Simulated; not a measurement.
# What SnTe (F-43m) distorts into, part 2 of 3

Wanted: the energy along a soft mode of SnTe (F-43m) and the structure at the end.

DFT PBEsol, scalar-relativistic, plane waves, PAW; PAW set soft_1.

So far, highest frequency on the path or at a solved wavevector (cm⁻¹): step 2 (the dispersion) 120. Also lowest frequency on the path (cm⁻¹): step 2 -37.4.

### Step 4. The mode frozen in, largest atomic shift 0.6 Å

The atoms are moved along the unstable eigenvector, the largest shift by 0.6 Å, with the cell fixed.

input.yaml reads:

```yaml
crystal:
  lattice:
    - [0.0, 0.0, -7.0833920494]
    - [7.0833920494, 0.0, 0.0]
    - [3.5416960247, -7.0833920494, -3.5416960247]
  atoms:
    - { symbol: Sn, position: [0.7734288732, 0.2734288732, 0.5] }
    - { symbol: Sn, position: [0.2265711268, 0.7265711268, 0.5] }
    - { symbol: Sn, position: [0.5234288732, 0.4765711268, 0.0] }
    - { symbol: Sn, position: [-0.0234288732, 0.0234288732, 0.0] }
    - { symbol: Te, position: [0.375, 0.375, 0.75] }
    - { symbol: Te, position: [0.875, 0.875, 0.75] }
    - { symbol: Te, position: [0.1673525901, 0.6673525901, 0.1652948198] }
    - { symbol: Te, position: [0.5826474099, 0.0826474099, 0.3347051802] }
kpoints:
  mp_grid: { grid: [6, 6, 6] }
hamiltonian:
  xc: pbesol
  pseudopotentials: { kind: paw, paw: { folder: soft_1 }, xc_functional: pbe }
scf:
  occupations: { method: methfessel_paxton, width: 0.2 }
output:
  forces: true
  stress: true
  eigenvalues: true
```

Run with:

```console
$ dft run input.yaml --threads 4 --pin off --max-ram 10240MiB --backend cpu --events-out ev --progress --plain --runs-dir out
```

Numbers of over 12 decimals in the logs are rounded to 6 here.

Output:

```text
[...]
Crystal: 8 atoms, lattice volume = 355.405 Å³
Basis set: ecut = 420 eV, 7019 PW (Γ), exchange–correlation on 96×96×120 points (8 copies of the dense FFT grid, shifted against one another)
Bands: 72, of which v1, the nominal top of the filled ones, is band 60 counted from 1 (59 counted from 0)
Symmetry: 8 space group operations
[...]
k-points: 30 of 216 (time reversal used)
[...]
k-point 0: bands = [... 56 lower, 3.5719, 4.6242, 5.0770, 5.1618, 5.1618, 6.3902, 6.4233, 6.8069, ... 8 higher]
  k-point 1: bands = [... 56 lower, 3.7927, 4.6010, 5.0178, 5.0178, 5.0822, 6.2212, 6.2756, 6.2819, ... 8 higher]
  k-point 2: bands = [... 56 lower, 4.1483, 4.5400, 4.6809, 4.6809, 5.1099, 5.7006, 5.9485, 6.1300, ... 8 higher]
  k-point 29: bands = [... 56 lower, 3.7896, 3.8208, 4.3318, 4.4500, 6.5152, 6.7123, 6.8699, 6.9413, ... 8 higher]
[key lines of the parts left out:]
SCF converged after 11 iterations
Free energy (F): -51405.278195 eV
Fermi energy:    5.154988 eV
P = ⅓ Tr σ = -1.0798 GPa (-10.798 kbar)
```

Run time: 8.6 s. Hardware: 4 threads of Intel Xeon 6975P-C (Granite Rapids), shared host; peak memory 1.1 GiB; 33 s of CPU time.

This step gave:

* pressure: -1.080 GPa
* energy from the undistorted cell: -13.06 meV/atom

The energy, extrapolated to zero smearing, is -13.06 meV/atom against the undistorted cell.

The run ends at a pressure of -1.08 GPa, with forces up to 0.12 eV/Å.

### Step 5. Energy along the mode, all amplitudes (two of the runs are shown above)

An imaginary frequency means negative curvature, so the energy should fall and then rise again as anharmonic terms take over.

Numbers from this step:

```yaml
depth_at_the_lowest_point_sampled: 13.06 meV/atom
largest_atomic_shift_at_that_point: 0.6 Å
```

Energy from the parent against largest atomic shift:

| largest atomic shift (Å) | energy from the parent (meV/atom) |
| --- | --- |
| 0.000 | 0 |
| 0.040 | -0.149 |
| 0.080 | -0.59 |
| 0.140 | -1.76 |
| 0.220 | -4.10 |
| 0.320 | -7.75 |
| 0.450 | -12.0 |
| 0.600 | -13.1 |

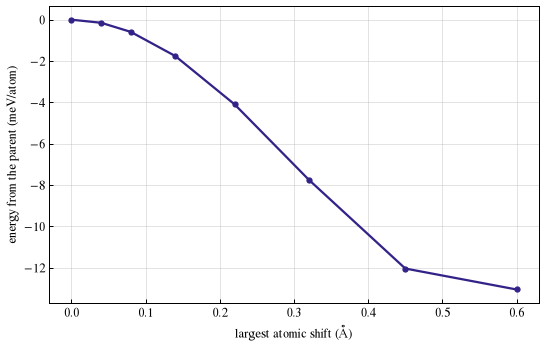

Energy from the parent against largest atomic shift.

Displacement at unit largest shift by atom:

| atom | x (Å) | y (Å) | z (Å) | size |
| --- | --- | --- | --- | --- |
| Sn1 | 0.28 | 0.00 | -0.28 | 0.39 |
| Sn2 | -0.28 | 0.00 | 0.28 | 0.39 |
| Sn3 | -0.28 | 0.00 | -0.28 | 0.39 |
| Sn4 | 0.28 | 0.00 | 0.28 | 0.39 |
| Te5 | 0.00 | 0.00 | 0.00 | 0.00 |
| Te6 | 0.00 | 0.00 | 0.00 | 0.00 |
| Te7 | 0.00 | 1.00 | 0.00 | 1.00 |
| Te8 | 0.00 | -1.00 | 0.00 | 1.00 |

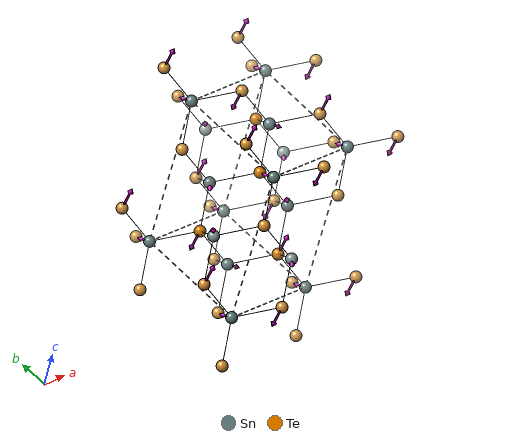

Displacement at unit largest shift as arrows, the longest 1 Å. Some periodic images of atoms are drawn too.

The lowest of the steps tried is the last one, at 0.6 Å, 13.1 meV/atom below the parent; the bottom of the well need not coincide with a step.

### Step 6. Relaxing from the distorted cell

Starting from the lowest point found, all atoms and the cell are let go, so that strain and other modes of the same symmetry can join in.

Changes to input.yaml since step 4:

```diff
@@ -25 +25,6 @@
   eigenvalues: true
+relax:
+  adjacent_minimum: "off"
+  f_tol: 0.002
+  max_steps: 120
+  cell: { stress_tol: 0.03 }
```

Output:

```text
[...]
Crystal: 8 atoms, lattice volume = 355.405 Å³
Basis set: ecut = 420 eV, 7019 PW (Γ), exchange–correlation on 96×96×120 points (8 copies of the dense FFT grid, shifted against one another)
Bands: 72, of which v1, the nominal top of the filled ones, is band 60 counted from 1 (59 counted from 0)
Symmetry: 8 space group operations
[...]
k-points: 30 of 216 (time reversal used)
[...]
SCF iter   1: F=—  HF=-51405.491629 eV  |F-HF|=—  |Δ(HF+E_count)|=         —  Δρ=1.25e-2  dr2=1.01e0  ethr=3.10e-3  ⟨swp⟩=7.0  Hψ=8185  notcnv=0
[...]
SCF iter  11: F=-51405.278195 eV  HF=-51405.278195 eV  |F-HF|=4.75e-8  |Δ(HF+E_count)|=   6.18e-7  S|Δr|=    0.00e0  Δρ=2.34e-6  dr2=4.11e-8  ethr=8.33e-11  ⟨swp⟩=13.6  Hψ=10730  notcnv=0
SCF 1 converged in 11 iterations: F = -51405.278195 eV  dr2 = 4.11e-8
[...]
relax step   1: F+E_penalty+E_count = -51405.27819533 eV  Δ(F+E_penalty+E_count) = +0.000e0 eV  max|allowed force component| = 8.808e-2 eV/Å  Δτ_max = 0.0000 Å  P = -1.080 GPa  Ω = 355.405 Å³  (11 SCF iters, dr2 threshold 1.00e-7 eV, accepted)
Crystal: 8 atoms, lattice volume = 338.241 Å³
Basis set: ecut = 420 eV, 6611 PW (Γ), exchange–correlation on 96×96×120 points (8 copies of the dense FFT grid, shifted against one another)
[...]
SCF iter   8: F=-51405.358288 eV  HF=-51405.358288 eV  |F-HF|=3.93e-8  |Δ(HF+E_count)|=   5.94e-7  S|Δr|=    0.00e0  Δρ=4.75e-6  dr2=2.34e-7  ethr=6.67e-10  ⟨swp⟩=7.8  Hψ=9473  notcnv=0
SCF 2 converged in 8 iterations: F = -51405.358288 eV  dr2 = 2.34e-7
[...]
relax step   2: F+E_penalty+E_count = -51405.35828816 eV  Δ(F+E_penalty+E_count) = -8.009e-2 eV  max|allowed force component| = 8.587e-2 eV/Å  Δτ_max = 0.0270 Å  P = +0.263 GPa  Ω = 338.241 Å³  energy of the carried Pulay correction = +1.479e-3 eV  (8 SCF iters, dr2 threshold 8.00e-7 eV, accepted)
Crystal: 8 atoms, lattice volume = 329.413 Å³
Basis set: ecut = 420 eV, 6449 PW (Γ), exchange–correlation on 96×96×120 points (8 copies of the dense FFT grid, shifted against one another)
[...]
SCF iter   6: F=-51405.437784 eV  HF=-51405.437784 eV  |F-HF|=6.90e-8  |Δ(HF+E_count)|=   4.23e-7  S|Δr|=    0.00e0  Δρ=4.86e-6  dr2=1.61e-7  ethr=6.67e-10  ⟨swp⟩=9.2  Hψ=10224  notcnv=0
SCF 3 converged in 6 iterations: F = -51405.437784 eV  dr2 = 1.61e-7
[...]
relax step   3: F+E_penalty+E_count = -51405.43778371 eV  Δ(F+E_penalty+E_count) = -7.950e-2 eV  max|allowed force component| = 9.331e-2 eV/Å  Δτ_max = 0.0759 Å  P = +0.400 GPa  Ω = 329.413 Å³  energy of the carried Pulay correction = +2.289e-3 eV  (6 SCF iters, dr2 threshold 8.00e-7 eV, accepted)
[... from here on, the SCF cycles and remarks between the steps are left out ...]
relax step   4: F+E_penalty+E_count = -51405.55438696 eV  Δ(F+E_penalty+E_count) = -1.166e-1 eV  max|allowed force component| = 8.881e-2 eV/Å  Δτ_max = 0.0764 Å  P = +0.501 GPa  Ω = 320.236 Å³  energy of the carried Pulay correction = +3.171e-3 eV  (6 SCF iters, dr2 threshold 8.00e-7 eV, accepted)
relax step   5: F+E_penalty+E_count = -51405.80334493 eV  Δ(F+E_penalty+E_count) = -2.490e-1 eV  max|allowed force component| = 2.777e-2 eV/Å  Δτ_max = 0.1025 Å  P = +0.049 GPa  Ω = 311.569 Å³  energy of the carried Pulay correction = +4.043e-3 eV  (6 SCF iters, dr2 threshold 8.00e-7 eV, accepted)
relax step   6: F+E_penalty+E_count = -51406.00433118 eV  Δ(F+E_penalty+E_count) = -2.010e-1 eV  max|allowed force component| = 1.476e-1 eV/Å  Δτ_max = 0.0746 Å  P = +1.046 GPa  Ω = 293.068 Å³  energy of the carried Pulay correction = +6.047e-3 eV  (6 SCF iters, dr2 threshold 8.00e-7 eV, accepted)
relax step   7: F+E_penalty+E_count = -51406.07673956 eV  Δ(F+E_penalty+E_count) = -7.241e-2 eV  max|allowed force component| = 1.261e-1 eV/Å  Δτ_max = 0.0911 Å  P = +0.136 GPa  Ω = 295.938 Å³  energy of the carried Pulay correction = +5.722e-3 eV  (6 SCF iters, dr2 threshold 8.00e-7 eV, accepted)
relax step   8: F+E_penalty+E_count = -51406.08218797 eV  Δ(F+E_penalty+E_count) = -5.448e-3 eV  max|allowed force component| = 6.239e-2 eV/Å  Δτ_max = 0.0255 Å  P = +0.117 GPa  Ω = 296.644 Å³  energy of the carried Pulay correction = +5.643e-3 eV  (5 SCF iters, dr2 threshold 8.00e-7 eV, accepted)
relax step   9: F+E_penalty+E_count = -51406.08494167 eV  Δ(F+E_penalty+E_count) = -2.754e-3 eV  max|allowed force component| = 1.836e-2 eV/Å  Δτ_max = 0.0179 Å  P = -0.004 GPa  Ω = 298.123 Å³  energy of the carried Pulay correction = +5.479e-3 eV  (5 SCF iters, dr2 threshold 2.43e-7 eV, accepted)
relax step  10: F+E_penalty+E_count = -51406.08464830 eV  Δ(F+E_penalty+E_count) = +2.934e-4 eV  max|allowed force component| = 1.070e-2 eV/Å  Δτ_max = 0.0151 Å  P = -0.040 GPa  Ω = 299.864 Å³  energy of the carried Pulay correction = +5.287e-3 eV  (6 SCF iters, dr2 threshold 2.11e-8 eV, rejected (line search))
relax step  11: F+E_penalty+E_count = -51406.08527134 eV  Δ(F+E_penalty+E_count) = -3.297e-4 eV  max|allowed force component| = 1.184e-3 eV/Å  Δτ_max = 0.0076 Å  P = +0.006 GPa  Ω = 298.686 Å³  energy of the carried Pulay correction = +5.417e-3 eV  (8 SCF iters, accepted)
relax step  12: F+E_penalty+E_count = -51406.09500685 eV  Δ(F+E_penalty+E_count) = -9.736e-3 eV  max|allowed force component| = 1.214e-3 eV/Å  Δτ_max = 0.0000 Å  P = +0.082 GPa  Ω = 298.686 Å³  stress off target by 2.47e-1 GPa  SCF on the basis re-selected at this cell (its energy is not comparable with the rows above)  (7 SCF iters)
relax step  13: F+E_penalty+E_count = -51406.09651421 eV  Δ(F+E_penalty+E_count) = -1.507e-3 eV  max|allowed force component| = 6.727e-3 eV/Å  Δτ_max = 0.0055 Å  P = +0.016 GPa  Ω = 299.091 Å³  energy of the carried Pulay correction = -3.827e-5 eV  (5 SCF iters, dr2 threshold 1.53e-7 eV, accepted)
relax step  14: F+E_penalty+E_count = -51406.09656273 eV  Δ(F+E_penalty+E_count) = -4.852e-5 eV  max|allowed force component| = 4.595e-3 eV/Å  Δτ_max = 0.0011 Å  P = -0.006 GPa  Ω = 299.233 Å³  energy of the carried Pulay correction = -5.216e-5 eV  (5 SCF iters, dr2 threshold 6.99e-9 eV, accepted)
relax step  15: F+E_penalty+E_count = -51406.09657241 eV  Δ(F+E_penalty+E_count) = -9.683e-6 eV  max|allowed force component| = 2.974e-4 eV/Å  Δτ_max = 0.0007 Å  P = +0.000 GPa  Ω = 299.207 Å³  energy of the carried Pulay correction = -4.947e-5 eV  (5 SCF iters, dr2 threshold 1.32e-9 eV, accepted)
[...]
SCF iter   5: F=-51406.096624 eV  HF=-51406.096624 eV  |F-HF|=2.18e-11  |Δ(HF+E_count)|=  5.82e-11  S|Δr|=    0.00e0  Δρ=5.23e-8  dr2=1.88e-11  ethr=1.00e-12  ⟨swp⟩=11.6  Hψ=12415  notcnv=0
SCF 16 converged in 5 iterations: F = -51406.096624 eV  dr2 = 1.88e-11
relax step  16: F+E_penalty+E_count = -51406.09662443 eV  Δ(F+E_penalty+E_count) = -5.202e-5 eV  max|allowed force component| = 2.914e-4 eV/Å  Δτ_max = 0.0000 Å  P = +0.000 GPa  Ω = 299.207 Å³  stress off target by 5.71e-4 GPa  SCF on the basis re-selected at this cell (its energy is not comparable with the rows above)  (5 SCF iters)
[...]
SCF converged after 5 iterations
[...]
Free energy (F): -51406.096624 eV
[...]
Internal energy: -51406.108255 eV  (E = F + TS)
E sigma→0 (E₀):  -51406.099532 eV
Entropy (-TS):   0.011630 eV (1.454 meV/atom)
Fermi energy:    6.802184 eV
Step filling:    the computed levels leave a gap of 0.0236 eV = 0.1 smearing widths at the electron count; against every level under it full and every level over it empty, smearing changes F+E_penalty+E_count by +4.600 meV and its σ→0 estimate by +1.692 meV
[...]
--- Forces (eV/Å), atoms counted from 1 ---
  atom   1  Sn     0.00003213     0.00029140    -0.00003213
  atom   2  Sn    -0.00003213     0.00029140     0.00003213
  atom   3  Sn    -0.00003213    -0.00029140    -0.00003213
  atom   4  Sn     0.00003213    -0.00029140     0.00003213
  atom   5  Te     0.00000000     0.00000000     0.00000000
  atom   6  Te     0.00000000     0.00000000     0.00000000
  atom   7  Te     0.00000000    -0.00025814     0.00000000
  atom   8  Te     0.00000000     0.00025814     0.00000000
  max |Σ_I F_I| component: 3.30e-17 eV/Å
--- Stress (GPa, compression-positive) ---
        0.000269       0.000000       0.000000
        0.000000       0.000571       0.000000
        0.000000       0.000000       0.000269
  P = ⅓ Tr σ = 0.0004 GPa (0.004 kbar)
--- Band table (eV; the first three rows and the last of 30) ---
  k-point 0: bands = [... 56 lower, 5.9370, 5.9370, 6.3893, 6.3893, 6.7606, 7.5826, 8.0315, 8.5092, ... 8 higher]
  k-point 1: bands = [... 56 lower, 5.8343, 5.8343, 6.2627, 6.2627, 6.9821, 7.3794, 8.0042, 8.6640, ... 8 higher]
  k-point 2: bands = [... 56 lower, 5.6032, 5.9341, 6.0503, 6.0503, 7.0891, 7.3986, 7.8760, 8.3676, ... 8 higher]
  k-point 29: bands = [... 56 lower, 5.6648, 5.8796, 6.3410, 6.4649, 7.9809, 8.4435, 8.6082, 9.1086, ... 8 higher]
--- Relaxed structure (14 steps of the walk, 13 accepted, 2 SCFs on fresh bases) ---
  F+E_penalty+E_count = -51406.09662443 eV   max|allowed force component| = 2.914e-4 eV/Å   (the final SCF, on the basis selected at the relaxed cell)
  cell:  # Å, volume = 299.2071 Å³
    - [0.0, 0, -5.948896]
    - [5.948896, 0.0, 0.0]
    - [2.974448, -8.454719, -2.974448]
  atoms:
    - { symbol: Sn, position: [0.799216, 0.299216, 0.507851] }
    - { symbol: Sn, position: [0.192933, 0.692933, 0.507851] }
    - { symbol: Sn, position: [0.557067, 0.450784, -0.00785147] }
    - { symbol: Sn, position: [-0.049216, 0.057067, -0.00785147] }
    - { symbol: Te, position: [0.375000, 0.375000, 0.750000] }
    - { symbol: Te, position: [0.875, 0.875, 0.750000] }
    - { symbol: Te, position: [0.174591, 0.674591, 0.150818] }
    - { symbol: Te, position: [0.575409, 0.075409, 0.349182] }
```

Wall time 2.2 min (4 threads); peak memory 1.2 GiB.

[end of part 2 of 3]

[Logs are printed without paths, hosts, clocks, repeated set-up lines and the standing remarks that a program may print on its own settings, such as how far it seeks lower states.]

[Hosts, paths, dates, database ids (printed as entryN), source tags and the programs' standing remarks are cut or masked in the printed files.]
